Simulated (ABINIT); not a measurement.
# RbBr (Pm-3m): G0W0 in ABINIT against the plane-wave cutoff, part 2 of 2

How does the gap of RbBr (Pm-3m) converge in the plane-wave cutoff?

ABINIT 10.8.3; LDA and many-body steps on it, plane waves. Known limits of the many-body steps: not at the basis limit; no spin-orbit coupling; coarse k mesh.

So far. Step 5 (Empty states on the mesh, 4×4×4 mesh, 40 bands): On this mesh the gap is 3.674 eV. Step 6 (Screening, 4×4×4 mesh, 36 bands, screening to 106.1 eV): Local fields lower ε∞ by 16 %. On a Γ-centred mesh this coarse the value itself is usually too large, while a short band sum pulls it down.

## 8. Screening, 4×4×4 mesh, 36 bands, screening to 106.1 eV

This step: RPA screening on LDA, plane waves, norm-conserving pseudopotentials.

Input file run.abi:

```
acell 3*1.0 Angstrom
rprim 
  4.126077300000 0.000000000000 0.000000000000
  0.000000000000 4.126077300000 0.000000000000
  0.000000000000 0.000000000000 4.126077300000
ntypat 2
znucl 37 35
natom 2
typat 1 2
xred 
  0.000000000000 0.000000000000 0.000000000000
  0.500000000000 0.500000000000 0.500000000000
pp_dirpath "pseudos"
pseudos "Rb.upf, Br.upf"
ecut 14
ngkpt 4 4 4
nshiftk 1
shiftk 0 0 0
kptopt 1
chksymbreak 0
istwfk *1
occopt 1
irdwfk 1
optdriver 3
nband 36
ecuteps 3.9
inclvkb 2
awtr 1
symchi 1
indata_prefix "in"
outdata_prefix "out"
tmpdata_prefix "tmp"
```

Run with:

```console
$ OMP_NUM_THREADS=1 mpirun -n 4 abinit run.abi > log
```

Numbers of over 12 decimals in the logs are rounded to 6 here.

What it wrote:

```text
.Version 10.8.3 of ABINIT. v10.8.2 released Aug 2026.

 Symmetries : space group Pm -3 m (#221); Bravais cP (primitive cubic)
[... echo of the input left out ...]
== DATASET  1 ==================================================================
-   mpi_nproc: 4, omp_nthreads: 1 (-1 if OMP is not activated)

--- !DatasetInfo
iteration_state: {dtset: 1, }
dimensions: {natom: 2, nkpt: 10, mband: 36, nsppol: 1, nspinor: 1, nspden: 1, mpw: 1213, }
cutoff_energies: {ecut:  14.0, pawecutdg:  -1.0, }
electrons: {nelect:   1.60000000E+01, charge:   0.00000000E+00, occopt:   1.00000000E+00, tsmear:   1.00000000E-02, }

 SCREENING: Calculation of the susceptibility and dielectric matrices

 Based on a program developped by R.W. Godby, V. Olevano, G. Onida, and L. Reining.
 Incorporated in ABINIT by V. Olevano, G.-M. Rignanese, and M. Torrent.
.Using double precision arithmetic ; gwpc =  8

[... cell and pseudopotentials left out ...]
--------------------------------------------------------------------------------

 ==== K-mesh for the wavefunctions ====
 Number of points in the irreducible wedge :    10
[... list of points left out ...]
 Together with 48 symmetry operations and time-reversal symmetry
 yields    64 points in the full Brillouin Zone.

 ==== Q-mesh for the screening function ====
 Number of points in the irreducible wedge :    10
[... list of points left out ...]
 Together with 48 symmetry operations and time-reversal symmetry
 yields    64 points in the full Brillouin Zone.

 setmesh: FFT mesh size selected  =    24x   24x   24
          total number of points  =        13824

 vcoul_init : cutoff-mode = AUXILIARY_FUNCTION
 q-points for optical limit:   1
     1)      0.000010    0.000020    0.000030

- screening: taking advantage of time-reversal symmetry
- Maximum band index for partially occupied states nbvw = 8
- Remaining bands to be divided among processors   nbcw = 28
- Number of bands treated by each node ~7

 Number of electrons calculated from density =   16.0000; Expected =   16.0000
 average of density, n =  0.033753
 r_s =    1.9196
 omega_plasma =   17.7219 [eV]

 calculating chi0 at frequencies [eV] :
  1    0.000000E+00    0.000000E+00
  2    0.000000E+00    1.772194E+01

--------------------------------------------------------------------------------
  q-point number  1        q = ( 0.000000, 0.000000, 0.000000) [r.l.u.]
--------------------------------------------------------------------------------
[... chi0 elements left out ...]
 For q-point:  0.000010 0.000020 0.000030
  dielectric constant =   2.8632
  dielectric constant without local fields =   3.3953

  Average fulfillment of the sum rule on Im[epsilon] for q-point    1 :     54.05  [%]
[... wings left out ...]
  q-point number  2        q = ( 0.250000, 0.000000, 0.000000) [r.l.u.]
--------------------------------------------------------------------------------
[... chi0 elements left out ...]
  Average fulfillment of the sum rule on Im[epsilon] for q-point    2 :     80.57  [%]

 [... 8 further q-points ...]
```

Run time: 5.8 s. Hardware: 4 MPI ranks of Arm Neoverse V2, shared host; peak memory 0.41 GiB.

Numbers from this step:

```
ε∞ with local fields, on this mesh, along the program's q direction : 2.863
the same without local fields                                       : 3.395
plasma frequency                                                    : 17.72 eV
plane waves in the screening matrix                                 : 179
```

## 9. 14 Ha

The self-energy is evaluated for the states that the input lists, and the levels follow from it, in one-shot runs by the linearised quasiparticle equation.

This step: G0W0 on LDA, plane waves, norm-conserving pseudopotentials.

Changes to run.abi since step 8:

```diff
@@ -23,8 +23,17 @@
 irdwfk 1
-optdriver 3
+optdriver 4
 nband 36
+gwcalctyp 0
+ecutsigx 14
+symsigma 1
+nkptgw 2
+kptgw 
+  0.5000000000 0.5000000000 0.0000000000
+  0.0000000000 0.0000000000 0.0000000000
+bdgw 
+  6 10
+  6 11
 ecuteps 3.9
-inclvkb 2
-awtr 1
-symchi 1
+irdscr 1
+ppmodel 1
 indata_prefix "in"
```

What it wrote:

```text
.Version 10.8.3 of ABINIT. v10.8.2 released Aug 2026.

 Symmetries : space group Pm -3 m (#221); Bravais cP (primitive cubic)
[... echo of the input left out ...]
== DATASET  1 ==================================================================
-   mpi_nproc: 4, omp_nthreads: 1 (-1 if OMP is not activated)

--- !DatasetInfo
iteration_state: {dtset: 1, }
dimensions: {natom: 2, nkpt: 10, mband: 36, nsppol: 1, nspinor: 1, nspden: 1, mpw: 1213, }
cutoff_energies: {ecut:  14.0, pawecutdg:  -1.0, }
electrons: {nelect:   1.60000000E+01, charge:   0.00000000E+00, occopt:   1.00000000E+00, tsmear:   1.00000000E-02, }

 SIGMA: Calculation of the GW corrections

 Based on a program developped by R.W. Godby, V. Olevano, G. Onida, and L. Reining.
 Incorporated in ABINIT by V. Olevano, G.-M. Rignanese, and M. Torrent.
.Using double precision arithmetic ; gwpc =  8

[... cell and pseudopotentials left out ...]
--------------------------------------------------------------------------------

 ==== K-mesh for the wavefunctions ====
 Number of points in the irreducible wedge :    10
[... list of points left out ...]
 Together with 48 symmetry operations and time-reversal symmetry
 yields    64 points in the full Brillouin Zone.

 ==== Q-mesh for screening function ====
 Number of points in the irreducible wedge :    10
[... list of points left out ...]
 Together with 48 symmetry operations and time-reversal symmetry
 yields    64 points in the full Brillouin Zone.

 vcoul_init : cutoff-mode = AUXILIARY_FUNCTION
 q-points for optical limit:   1
     1)      0.000010    0.000020    0.000030
 setmesh: FFT mesh size selected  =    27x   27x   27
          total number of points  =        19683

 Number of electrons calculated from density =   16.0000; Expected =   16.0000
[...]
number of omega for Sigma on real axis              0
 max omega for Sigma on real axis  [eV]           0.00
 zcut for avoiding poles [eV]                     0.10

 EPSILON^-1 parameters (SCR file):
 dimension of the eps^-1 matrix on file            179
 dimension of the eps^-1 matrix used               179
 number of plane-waves for wavefunctions          1213
 number of bands                                    36
 number of q-points in IBZ                          10
 number of frequencies                               2
 number of real frequencies                          1
 number of imag frequencies                          1

 matrix elements of self-energy operator (all in [eV])

 Perturbative Calculation

--- !SelfEnergy_ee
iteration_state: {dtset: 1, }
kpoint     : [   0.500,    0.500,    0.000, ]
spin       : 1
KS_gap     :    4.999
QP_gap     :    7.547
Delta_QP_KS:    2.548
data: !SigmaeeData |
     Band     E0 <VxcDFT>   SigX SigC(E0)      Z dSigC/dE  Sig(E)    E-E0       E
        6  -1.133 -12.010 -16.103   2.585   0.807  -0.239 -13.226  -1.217  -2.349
        7  -1.133 -12.010 -16.103   2.585   0.807  -0.239 -13.226  -1.217  -2.349
        8  -0.056 -12.749 -16.549   2.512   0.812  -0.232 -13.794  -1.045  -1.101
[...]
--- !SelfEnergy_ee
iteration_state: {dtset: 1, }
kpoint     : [   0.000,    0.000,    0.000, ]
spin       : 1
KS_gap     :    3.839
QP_gap     :    6.269
Delta_QP_KS:    2.430
data: !SigmaeeData |
     Band     E0 <VxcDFT>   SigX SigC(E0)      Z dSigC/dE  Sig(E)    E-E0       E
[...]
10   5.258  -7.805  -3.310  -2.665   0.860  -0.163  -6.232   1.573   6.831
       11   5.258  -7.805  -3.310  -2.665   0.860  -0.163  -6.232   1.573   6.831

== END DATASET(S) ==============================================================
================================================================================

 -outvars: echo values of variables after computation  --------
           etotal      0.0000000000E+00
            nband          36
             nkpt          10
          spgroup         221
 [... the other variables as echoed above ...]

 Calculation completed.
```

The job ended after 3.8 s (4 MPI ranks; peak memory 0.44 GiB).

This step gave:

- G0W0 gap on the points computed: 6.087 eV
- starting gap on the mesh: 3.680 eV
- k of the valence top: 0.5, 0.5, 0
- k of the conduction bottom: 0, 0, 0
- Z at the valence top: 0.812
- Z at the conduction bottom: 0.859
- least direct G0W0 gap on the computed points: 6.27 eV

The gap on the mesh goes from 3.68 eV to 6.09 eV, a correction of +2.41 eV.

## 10. Screening, 4×4×4 mesh, 36 bands, screening to 106.1 eV

This step: RPA screening on LDA, plane waves, norm-conserving pseudopotentials.

Changes to run.abi since step 9:

```diff
@@ -14,3 +14,3 @@
 pseudos "Rb.upf, Br.upf"
-ecut 14
+ecut 18
 ngkpt 4 4 4
@@ -23,17 +23,8 @@
 irdwfk 1
-optdriver 4
+optdriver 3
 nband 36
-gwcalctyp 0
-ecutsigx 14
-symsigma 1
-nkptgw 2
-kptgw 
-  0.5000000000 0.5000000000 0.0000000000
-  0.0000000000 0.0000000000 0.0000000000
-bdgw 
-  6 10
-  6 11
 ecuteps 3.9
-irdscr 1
-ppmodel 1
+inclvkb 2
+awtr 1
+symchi 1
 indata_prefix "in"
```

What it wrote:

```text
.Version 10.8.3 of ABINIT. v10.8.2 released Aug 2026.

 Symmetries : space group Pm -3 m (#221); Bravais cP (primitive cubic)
[... echo of the input left out ...]
== DATASET  1 ==================================================================
-   mpi_nproc: 4, omp_nthreads: 1 (-1 if OMP is not activated)

--- !DatasetInfo
iteration_state: {dtset: 1, }
dimensions: {natom: 2, nkpt: 10, mband: 36, nsppol: 1, nspinor: 1, nspden: 1, mpw: 1750, }
cutoff_energies: {ecut:  18.0, pawecutdg:  -1.0, }
[...]
--------------------------------------------------------------------------------
[... chi0 elements left out ...]
 For q-point:  0.000010 0.000020 0.000030
  dielectric constant =   2.8649
  dielectric constant without local fields =   3.3957

  Average fulfillment of the sum rule on Im[epsilon] for q-point    1 :     54.02  [%]
[... wings left out ...]
  q-point number  2        q = ( 0.250000, 0.000000, 0.000000) [r.l.u.]
--------------------------------------------------------------------------------
[... chi0 elements left out ...]
  Average fulfillment of the sum rule on Im[epsilon] for q-point    2 :     80.51  [%]

 [... 8 further q-points ...]
```

Wall time 6 s (4 MPI ranks); peak memory 0.43 GiB; 23 s of CPU time.

Numbers from this step:

```yaml
eps_infinity_with_local_fields_on_this_mesh_along_the_program_s_q_direction: 2.865
the_same_without_local_fields: 3.396
plasma_frequency: 17.72 eV
plane_waves_in_the_screening_matrix: 179
```

## 11. 18 Ha

This step: G0W0 on LDA, plane waves, norm-conserving pseudopotentials.

Changes to run.abi since step 10:

```diff
@@ -23,8 +23,17 @@
 irdwfk 1
-optdriver 3
+optdriver 4
 nband 36
+gwcalctyp 0
+ecutsigx 18
+symsigma 1
+nkptgw 2
+kptgw 
+  0.5000000000 0.5000000000 0.0000000000
+  0.0000000000 0.0000000000 0.0000000000
+bdgw 
+  6 10
+  6 11
 ecuteps 3.9
-inclvkb 2
-awtr 1
-symchi 1
+irdscr 1
+ppmodel 1
 indata_prefix "in"
```

What it wrote:

```text
.Version 10.8.3 of ABINIT. v10.8.2 released Aug 2026.

 Symmetries : space group Pm -3 m (#221); Bravais cP (primitive cubic)
[... echo of the input left out ...]
== DATASET  1 ==================================================================
-   mpi_nproc: 4, omp_nthreads: 1 (-1 if OMP is not activated)

--- !DatasetInfo
iteration_state: {dtset: 1, }
dimensions: {natom: 2, nkpt: 10, mband: 36, nsppol: 1, nspinor: 1, nspden: 1, mpw: 1750, }
cutoff_energies: {ecut:  18.0, pawecutdg:  -1.0, }
[...]
Band     E0 <VxcDFT>   SigX SigC(E0)      Z dSigC/dE  Sig(E)    E-E0       E
[...]
10   5.256  -7.801  -3.306  -2.666   0.860  -0.163  -6.229   1.572   6.828
       11   5.256  -7.801  -3.306  -2.666   0.860  -0.163  -6.229   1.572   6.828

== END DATASET(S) ==============================================================
================================================================================

 -outvars: echo values of variables after computation  --------
           etotal      0.0000000000E+00
            nband          36
             nkpt          10
          spgroup         221
 [... the other variables as echoed above ...]

 Calculation completed.
```

The job ended after 3.9 s (4 MPI ranks; peak memory 0.45 GiB; 15 s of CPU time).

Numbers from this step:

| Property | Result |
| --- | --- |
| G0W0 gap on the points computed | 6.076 eV |
| starting gap on the mesh | 3.673 eV |
| k of the valence top | 0.5, 0.5, 0 |
| k of the conduction bottom | 0, 0, 0 |
| least direct G0W0 gap on the computed points | 6.258 eV |

Against the run before, the gap moves by −0.011 eV.

## 12. Screening, 4×4×4 mesh, 36 bands, screening to 106.1 eV

This step: RPA screening on LDA, plane waves, norm-conserving pseudopotentials.

Changes to run.abi since step 11:

```diff
@@ -14,3 +14,3 @@
 pseudos "Rb.upf, Br.upf"
-ecut 18
+ecut 22
 ngkpt 4 4 4
@@ -23,17 +23,8 @@
 irdwfk 1
-optdriver 4
+optdriver 3
 nband 36
-gwcalctyp 0
-ecutsigx 18
-symsigma 1
-nkptgw 2
-kptgw 
-  0.5000000000 0.5000000000 0.0000000000
-  0.0000000000 0.0000000000 0.0000000000
-bdgw 
-  6 10
-  6 11
 ecuteps 3.9
-irdscr 1
-ppmodel 1
+inclvkb 2
+awtr 1
+symchi 1
 indata_prefix "in"
```

What it wrote:

```text
.Version 10.8.3 of ABINIT. v10.8.2 released Aug 2026.

 Symmetries : space group Pm -3 m (#221); Bravais cP (primitive cubic)
[... echo of the input left out ...]
== DATASET  1 ==================================================================
-   mpi_nproc: 4, omp_nthreads: 1 (-1 if OMP is not activated)

--- !DatasetInfo
iteration_state: {dtset: 1, }
dimensions: {natom: 2, nkpt: 10, mband: 36, nsppol: 1, nspinor: 1, nspden: 1, mpw: 2360, }
cutoff_energies: {ecut:  22.0, pawecutdg:  -1.0, }
[...]
--------------------------------------------------------------------------------
[... chi0 elements left out ...]
 For q-point:  0.000010 0.000020 0.000030
  dielectric constant =   2.8646
  dielectric constant without local fields =   3.3953

  Average fulfillment of the sum rule on Im[epsilon] for q-point    1 :     54.02  [%]
[... wings left out ...]
  q-point number  2        q = ( 0.250000, 0.000000, 0.000000) [r.l.u.]
--------------------------------------------------------------------------------
[... chi0 elements left out ...]
  Average fulfillment of the sum rule on Im[epsilon] for q-point    2 :     80.50  [%]

 [... 8 further q-points ...]
```

Elapsed: 6.1 s, on 4 MPI ranks; peak memory 0.45 GiB; 24 s of CPU time.

Numbers from this step:

* ε∞ with local fields, on this mesh, along the program's q direction: 2.865
* the same without local fields: 3.395
* plasma frequency: 17.72 eV
* plane waves in the screening matrix: 179

## 13. 22 Ha

This step: G0W0 on LDA, plane waves, norm-conserving pseudopotentials.

Changes to run.abi since step 12:

```diff
@@ -23,8 +23,17 @@
 irdwfk 1
-optdriver 3
+optdriver 4
 nband 36
+gwcalctyp 0
+ecutsigx 22
+symsigma 1
+nkptgw 2
+kptgw 
+  0.5000000000 0.5000000000 0.0000000000
+  0.0000000000 0.0000000000 0.0000000000
+bdgw 
+  6 10
+  6 11
 ecuteps 3.9
-inclvkb 2
-awtr 1
-symchi 1
+irdscr 1
+ppmodel 1
 indata_prefix "in"
```

What it wrote:

```text
.Version 10.8.3 of ABINIT. v10.8.2 released Aug 2026.

 Symmetries : space group Pm -3 m (#221); Bravais cP (primitive cubic)
[... echo of the input left out ...]
== DATASET  1 ==================================================================
-   mpi_nproc: 4, omp_nthreads: 1 (-1 if OMP is not activated)

--- !DatasetInfo
iteration_state: {dtset: 1, }
dimensions: {natom: 2, nkpt: 10, mband: 36, nsppol: 1, nspinor: 1, nspden: 1, mpw: 2360, }
cutoff_energies: {ecut:  22.0, pawecutdg:  -1.0, }
[...]
Band     E0 <VxcDFT>   SigX SigC(E0)      Z dSigC/dE  Sig(E)    E-E0       E
[...]
10   5.256  -7.800  -3.306  -2.666   0.860  -0.163  -6.228   1.572   6.828
       11   5.256  -7.800  -3.306  -2.666   0.860  -0.163  -6.228   1.572   6.828

== END DATASET(S) ==============================================================
================================================================================

 -outvars: echo values of variables after computation  --------
           etotal      0.0000000000E+00
            nband          36
             nkpt          10
          spgroup         221
 [... the other variables as echoed above ...]

 Calculation completed.
```

Wall time 4 s (4 MPI ranks); peak memory 0.53 GiB; 16 s of CPU time.

This step gave:

- G0W0 gap on the points computed: 6.077 eV
- starting gap on the mesh: 3.674 eV
- k of the valence top: 0.5, 0.5, 0
- k of the conduction bottom: 0, 0, 0
- least direct G0W0 gap on the computed points: 6.258 eV

Against the run before, the gap moves by +0.001 eV.

## 14. The runs together

Times are wall times on 4 MPI ranks of Arm Neoverse V2, shared host, good to a factor of about two. A run's time includes the screening step that it read.

```csv
run,mesh,bands,screening cutoff (eV),DFT gap (eV),gap on the mesh (eV),direct (eV),ε∞ used,time
11 Ha,4×4×4,36,106.1,3.781,6.199,6.373,2.85,7.6 s
14 Ha,4×4×4,36,106.1,3.680,6.087,6.270,2.86,9.7 s
18 Ha,4×4×4,36,106.1,3.673,6.076,6.258,2.86,9.8 s
22 Ha,4×4×4,36,106.1,3.674,6.077,6.258,2.86,10 s
```

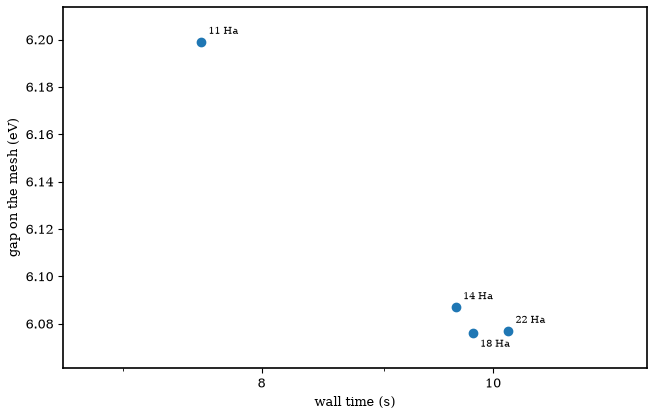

Result against wall time.

## 15. Results

```
11 Ha        : 6.199 eV
14 Ha        : 6.087 eV
18 Ha        : 6.076 eV
22 Ha        : 6.077 eV
known limits : not at the basis limit; no spin-orbit coupling; coarse k mesh
```

In words: The setting moved: plane-wave cutoff. From 11 Ha to 22 Ha the gap moves by −0.12 eV. It holds to 0.03 eV from 14 Ha on. Bands and screening cutoff are coupled, so a series along one setting does not show full convergence. Bands and cutoff are finite, so the gap is not at the basis limit. The miss can reach some tenths of an eV and take either sign; the mesh is an error of its own. In the G0W0 runs levels were corrected at 2 k points alone, so a gap called «on the mesh» is the least over those, and an edge elsewhere would be missed. The 4×4×4 mesh is coarse for this cell, which bears on the long-range parts of exchange and screening. The many-body steps are scalar-relativistic: spin-orbit coupling is not in them.

[Paths, hosts, dates, memory and timing lines, banners, echoed tables and standing remarks are left out of the program output.]

[Logs are printed without paths, hosts, clocks, repeated set-up lines and the standing remarks that a program may print on its own settings, such as how far it seeks lower states.]

[Runs of the session that timed out or met a known fault of the program may be left out.]

[Hosts, paths, dates, database ids (printed as entryN), source tags and the programs' standing remarks are cut or masked in the printed files.]

[G0W0 gaps are taken among the corrected bands and points alone; a level outside them can change the order at an edge.]

[Where the unnamed code stands beside ABINIT at settings called matched, ABINIT's density can come from a denser mesh and the files from another edition; pairs whose starting gaps differed by over 0.03 eV were left out, so agreement reads better than it is.]
